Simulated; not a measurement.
## Single-point calculation of InBi

- system: InBi (P4/nmm, 4 atoms in the cell)
- method: DFT, LDA, plane waves, PAW, no spin polarisation

The structure derives from an entry of the Crystallography Open Database. Figures and captions count atoms from 1; the log counts them from 0 in places.

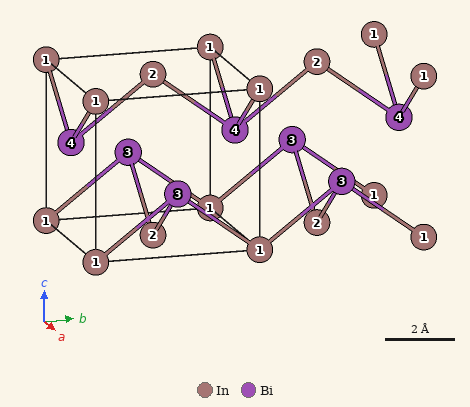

Fig. 1: The structure as given in the input (ball-and-stick view of the cell of the calculation, repeated 1 × 2 × 1, seen slightly off an axis; atoms are numbered from 1 in the order of the input). An atom can appear more than once, as a periodic image.

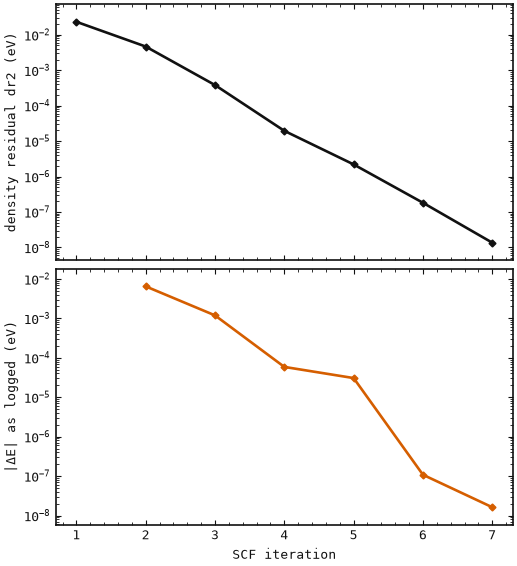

Fig. 2: Convergence of the self-consistent field: density residual dr2 and size of the energy change against the SCF iteration. The residual falls at every step.

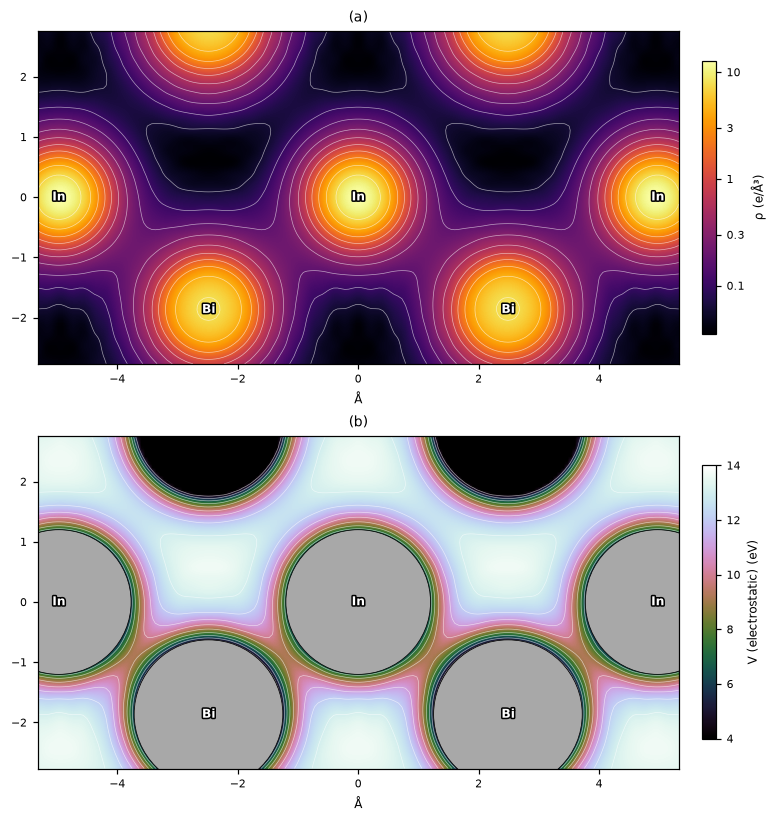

Fig. 3: (a) valence pseudo-density; (b) electrostatic potential energy of an electron on the (010) plane of the conventional cell. Grey discs, where drawn, cover atomic cores. In–Bi (3.11 Å): ρ at the midpoint is about 0.22 e/Å³. Away from the nuclei the density in this plane falls to 0.04 e/Å³ at its lowest. Outside the cores the potential energy rises away from the atoms and is highest about 2.4 Å from the nearest atoms; outside the discs it spans about 9 eV, and its zero is arbitrary. In a PAW calculation such maps are meaningful between the atoms, not at the nuclei.

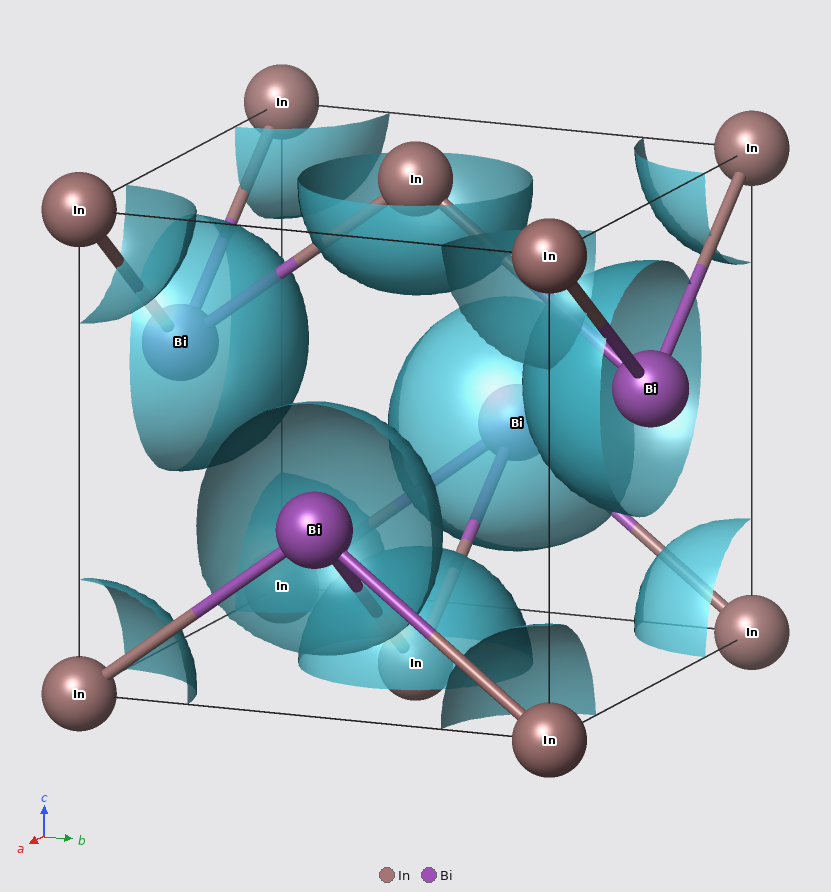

Fig. 4: Isosurface of the valence pseudo-density at 0.3 e/Å³ (cyan), seen slightly off an axis. Sticks mark near contacts. The outline is the cell set on symmetry axes. At this value the density breaks into separate islands; it holds about 80 % of the electrons treated as valence (semicore included). It is pinched off along the In–Bi (3.11 Å) contacts. On the grid the lowest density along these lines, outside the cores, is 0.22 e/Å³ (In–Bi, 3.11 Å).

The input that produced these results follows, with the program's output.

## The input
```yaml
crystal:
  lattice:
    - [4.9720001843, 0.0, 0.0]
    - [0.0, 4.9720001843, 0.0]
    - [0.0, 0.0, 4.830000179]
  atoms:
    - { symbol: In, position: [0.0, 0.0, 0.0] }
    - { symbol: In, position: [0.5, 0.5, 0.0] }
    - { symbol: Bi, position: [0.0, 0.5, 0.3855] }
    - { symbol: Bi, position: [0.5, 0.0, 0.6145] }
basis:
  ecutwfc: 500
  ecutrho_ratio: 4
  xc_grid: 1
kpoints:
  mp_grid: { grid: [8, 8, 8] }
hamiltonian:
  xc: lda
scf:
  occupations: { method: gaussian, width: 0.05 }
output:
  forces: true
  stress: true
  write_density: true
  write_potential: true
  elf: true
  volumetric_format: npy
```

Launched with:
```bash
dft run input.yaml --threads 4 --pin off --max-ram 9216MiB --backend cpu --events-out ev --progress --plain --runs-dir out
```

## Output
```
Engine: dft, aarch64-unknown-linux-gnu
Pseudopotentials: kind: paw
Pseudopotential: In, paw, valence charge 13, recommended cutoff 420 eV (normal), In.paw
Pseudopotential: Bi, paw, valence charge 15, recommended cutoff 420 eV (normal), Bi.paw
Functional definition: SPW92
  exchange = slater_x
  correlation = pw_c
Crystal: 4 atoms, lattice volume = 119.401 Å³
Basis set: ecut = 500 eV, 3037 PW (Γ)
Bands: 34, of which v1, the nominal top of the filled ones, is band 28 counted from 1 (27 counted from 0)
Symmetry: 16 space group operations
Space group: P4/nmm (ITA 129), of the structure as read, at distance tolerance 4.9e-5 Å
k-points: 75 of 512
Non-local potential: In, projectors of the file, l = 0: 2, l = 1: 2, l = 2: 2, l = 3: 2
Non-local potential: Bi, projectors of the file, l = 0: 2, l = 1: 2, l = 2: 2, l = 3: 2
PAW form: soft (Blöchl's): semilocal exchange-correlation on the pseudo side does not see the compensation charge
PAW frozen core: In, regenerated for the run's functional, and the local potential with it (the file was generated under x = pbe(κ = 0.804, μ = 0.2195149727645171), c = pbe(β = 0.06672455060314922))
PAW frozen core: Bi, regenerated for the run's functional, and the local potential with it (the file was generated under x = pbe(κ = 0.804, μ = 0.2195149727645171), c = pbe(β = 0.06672455060314922))
PAW one-centre angular grid: In, 590 points (default); XC on 64 Gauss nodes
PAW one-centre angular grid: Bi, 590 points (default); XC on 64 Gauss nodes
Initial density: superposition of atomic densities (neutral atoms: chi_scale 0, normalization atom), corrected by the library's trained network
Initial wavefunctions: pseudopotential atomic-orbital guess
Functional: x = slater, c = lda
SCF iter   1: F=—  HF=-35086.049500 eV  |F-HF|=—  |Δ(HF+E_count)|=         —  Δρ=5.70e-3  dr2=2.33e-2  ethr=1.77e-3  ⟨swp⟩=7.8  Hψ=12126  notcnv=0  defer=1
preconditioner: auto → Kerker (q_TF=auto, 2.405 Å⁻¹)  [metal: Δε(μ)=0.037 eV  Ē_g=17.327 eV  σ=0.050 eV  W_gap=0.40  n_scr=26 (ndim 8)  ℏωp=25.4 eV  f_vac=0.000  D(μ)=1.08/eV (n_scr^D=4)]
SCF iter   2: F=—  HF=-35086.043018 eV  |F-HF|=—  |Δ(HF+E_count)|=   6.48e-3  Δρ=2.50e-3  dr2=4.67e-3  ethr=4.16e-5  ⟨swp⟩=2.0  Hψ=4560  notcnv=0  defer=28
SCF iter   3: F=—  HF=-35086.041825 eV  |F-HF|=—  |Δ(HF+E_count)|=   1.19e-3  Δρ=5.13e-4  dr2=3.82e-4  ethr=8.33e-6  ⟨swp⟩=2.0  Hψ=3196  notcnv=0  defer=28
SCF iter   4: F=—  HF=-35086.041767 eV  |F-HF|=—  |Δ(HF+E_count)|=   5.87e-5  Δρ=1.07e-4  dr2=1.95e-5  ethr=6.82e-7  ⟨swp⟩=2.0  Hψ=3034  notcnv=0  defer=28
SCF iter   5: F=—  HF=-35086.041736 eV  |F-HF|=—  |Δ(HF+E_count)|=   3.06e-5  Δρ=3.35e-5  dr2=2.20e-6  ethr=3.49e-8  ⟨swp⟩=2.1  Hψ=4052  notcnv=0  defer=28
SCF iter   6: F=—  HF=-35086.041736 eV  |F-HF|=—  |Δ(HF+E_count)|=   1.08e-7  Δρ=9.37e-6  dr2=1.82e-7  ethr=3.93e-9  ⟨swp⟩=2.0  Hψ=4515  notcnv=0  defer=28
SCF iter   7: F=-35086.041736 eV  HF=-35086.041736 eV  |F-HF|=6.91e-9  |Δ(HF+E_count)|=   1.62e-8  Δρ=2.71e-6  dr2=1.36e-8  ethr=1.79e-10  ⟨swp⟩=13.3  Hψ=18764  notcnv=0
SCF 1 converged in 7 iterations: F = -35086.041736 eV  dr2 = 1.36e-8
  greatest PAW one-centre occupation: 0.988 electrons in one spin orbital (limit 2), on the Bi atom at site 3 (counted from 0), in its partial waves of l = 2
SCF converged after 7 iterations
Free energy (F): -35086.041736 eV
Harris-Foulkes:  -35086.041736 eV  (|F-HF|=6.91e-9)
Internal energy: -35086.040372 eV  (E = F + TS)
E sigma→0 (E₀):  -35086.041054 eV
Entropy (-TS):   -0.001364 eV (-0.341 meV/atom)
Fermi energy:    9.820435 eV
--- Per-component energies (eV) ---
  E_band       = -260.295433
  E_kinetic    = 1091.794623
  E_local      = -5195.044641  (includes V_loc(G=0)·N_el)
  E_nonlocal   = 1864.865140
  E_hartree    = 1824.053085
  E_xc         = -729.196757
  E_vxc        = -492.631762  (∫ρ·V_xc dr)
  E_paw        = -28731.881955  (= ΣΔE_a)
  E_vpaw       = -1177.382628  (= ΣTr[D̂ρ^β])
  E_aug_tail   = -0.000597  (compensation charges beyond the density's cutoff)
  E_ewald      = -5211.188574
  E_core_change = 0.559303  (= ΣΔE_core)
  E_smearing   = -0.001364  (= −TS)
  E_closure    = 0.000000  (closes the sum)
  Σ components = -35086.041736   (vs F -35086.041736, Δ=0.00e0)
--- Forces (eV/Å), atoms counted from 1 ---
  atom   1  In     0.00000000     0.00000000    -0.00000000
  atom   2  In     0.00000000     0.00000000     0.00000000
  atom   3  Bi     0.00000000     0.00000000     0.07421581
  atom   4  Bi     0.00000000     0.00000000    -0.07421581
  max |Σ_I F_I| component: 0.00e0 eV/Å
--- Stress (GPa, compression-positive) ---
       -2.483348       0.000000       0.000000
        0.000000      -2.483348       0.000000
        0.000000       0.000000      -1.185197
  P = ⅓ Tr σ = -2.0506 GPa (-20.506 kbar)
--- Band table (eV; the first three rows and the last of 75) ---
  k-point 0: bands = ["-12.6323", "-12.6186", "-12.5744", "-12.5744", "-12.5715", "-12.5715", "-12.5687", "-12.5620", "-12.5484", "-12.5252", "-4.6140", "-4.6011", "-4.5042", "-4.4879", "-4.4879", "-4.4159", "-4.4159", "-4.3802", "-4.3794", "-4.2822", "-2.3041", "0.2206", "5.3591", "6.5588", "6.5588", "7.0194", "8.0076", "10.5962", "10.8655", "10.8655", "13.2139", "13.2139", "13.3820", "13.6004"]
  k-point 1: bands = ["-12.6321", "-12.6184", "-12.5744", "-12.5744", "-12.5717", "-12.5717", "-12.5688", "-12.5613", "-12.5477", "-12.5254", "-4.6135", "-4.6012", "-4.5023", "-4.4906", "-4.4906", "-4.4169", "-4.4169", "-4.3796", "-4.3784", "-4.2822", "-2.2311", "0.1526", "4.9428", "6.6760", "6.6760", "7.0724", "8.6320", "10.2706", "10.6900", "10.6900", "12.8153", "13.0033", "13.0033", "14.0076"]
  k-point 2: bands = ["-12.6316", "-12.6177", "-12.5743", "-12.5743", "-12.5721", "-12.5721", "-12.5691", "-12.5597", "-12.5460", "-12.5258", "-4.6120", "-4.6013", "-4.4979", "-4.4969", "-4.4969", "-4.4193", "-4.4193", "-4.3797", "-4.3745", "-4.2822", "-2.0251", "-0.0515", "4.2997", "7.0205", "7.0205", "7.2146", "9.3693", "10.0987", "10.0987", "10.2343", "11.8940", "12.9352", "12.9352", "14.6379"]
  k-point 74: bands = ["-12.5914", "-12.5914", "-12.5888", "-12.5888", "-12.5760", "-12.5760", "-12.5744", "-12.5744", "-12.5377", "-12.5377", "-4.5948", "-4.5948", "-4.5281", "-4.5281", "-4.4475", "-4.4475", "-4.4059", "-4.4059", "-4.3512", "-4.3512", "-0.4746", "-0.4746", "4.8906", "4.8906", "5.8459", "5.8459", "6.2772", "6.2772", "14.0709", "14.0709", "15.6624", "15.6624", "16.6059", "16.6059"]
```

## File v_z.tsv
```
# z_ang	v_es[eV]	v_tot[eV]
# format = dft-planar-average/11
# xc	lda
# density_cutoff_ev	2000
# datasets	In=:simpson_from_first_knot:soft:shift=-1837118	Bi=:simpson_from_first_knot:soft:shift=-2840333
# lattice	4.972000184	0.000000000	0.000000000
# lattice	0.000000000	4.972000184	0.000000000
# lattice	0.000000000	0.000000000	4.830000179
# sites	4
# site	49	0.000000000	0.000000000	0.000000000
# site	49	2.486000092	2.486000092	0.000000000
# site	83	0.000000000	2.486000092	1.861965069
# site	83	2.486000092	0.000000000	2.968035110
0.000000	1.620766e0	-1.034982e1
0.134167	1.816958e0	-1.005779e1
0.268333	2.410585e0	-9.181252e0
0.402500	3.395021e0	-7.748500e0
0.536667	4.692403e0	-5.896709e0
0.670833	6.140432e0	-3.887026e0
0.805000	7.468906e0	-2.099997e0
0.939167	8.313468e0	-9.688239e-1
1.073333	8.365788e0	-8.053203e-1
1.207500	7.673262e0	-1.523019e0
1.341667	6.546099e0	-2.758076e0
1.475833	5.298487e0	-4.152411e0
1.610000	4.190914e0	-5.426025e0
1.744167	3.360915e0	-6.431227e0
1.878333	2.838518e0	-7.122313e0
2.012500	2.581986e0	-7.530586e0
2.146667	2.517050e0	-7.730474e0
2.280833	2.519358e0	-7.834717e0
2.415000	2.521545e0	-7.874981e0
2.549167	2.519358e0	-7.834717e0
2.683333	2.517050e0	-7.730474e0
2.817500	2.581986e0	-7.530586e0
2.951667	2.838518e0	-7.122313e0
3.085833	3.360915e0	-6.431227e0
3.220000	4.190914e0	-5.426025e0
3.354167	5.298487e0	-4.152411e0
3.488333	6.546099e0	-2.758076e0
3.622500	7.673262e0	-1.523019e0
3.756667	8.365788e0	-8.053203e-1
3.890833	8.313468e0	-9.688239e-1
4.025000	7.468906e0	-2.099997e0
4.159167	6.140432e0	-3.887026e0
4.293333	4.692403e0	-5.896709e0
4.427500	3.395021e0	-7.748500e0
4.561667	2.410585e0	-9.181252e0
4.695834	1.816958e0	-1.005779e1
```

## Summary

```csv
quantity,value
outcome,converged
space group (tolerance 0.01 Å),P4/nmm (129)
electrons treated,56
free energy,−35086.0417 eV
Fermi energy,9.820 eV
pressure,−2.05 GPa
largest force (length of the vector),0.074 eV/Å
hardware,"4 threads of Arm Neoverse V1, 24 GiB of memory available, shared host"
wall time,8.6 s (CPU time 34 s)
peak memory,0.63 GiB
```

## Remarks

Settings chosen away from the usual ones: basis.xc_grid = 1, hamiltonian.xc = "lda". Spin–orbit coupling is left out, which matters for Bi.
